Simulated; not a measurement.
# Spin-resolved bands of monolayer 1T-VSe₂

A single sheet of 1T-VSe₂, cut from the crystal (space group P3̄m1), with relaxed atoms (a = 3.355 Å in the plane). The run ends with a net moment of 0.7 μB a cell. Computed with PBEsol (a plane-wave cutoff of 420 eV and 12 × 12 × 1 k-points). Zero is the Fermi level.

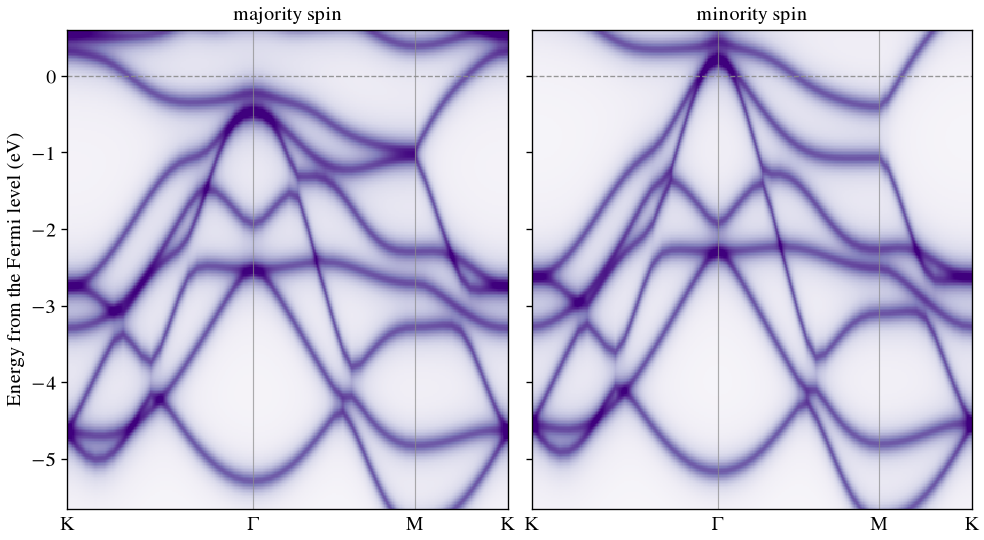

Both spins have states at or near the Fermi level along this path. At Γ, 7 majority and 4 minority levels are filled in the window shown. The state was reached from one start with parallel moments; other magnetic orders weren't compared here. Without a Hubbard U or exact exchange the splitting between the spins often comes out too small in compounds of this kind. For this picture levels are drawn 200 meV wide (full width at half height), and joined by number between the computed points, so a crossing can look like a narrow gap; dark means much weight. The real material distorts into a charge-density wave below some temperature, which this small cell can't hold. Spin–orbit coupling is left out.

The run (SCF, states at listed k-points, fields at the nuclei and DOS, PBEsol, spin-polarised, VSe2, 3 atoms, k-mesh 12×12×1, cutoff 420 eV) took 14 s on 4 threads of Intel Xeon at 2.70GHz, shared host.
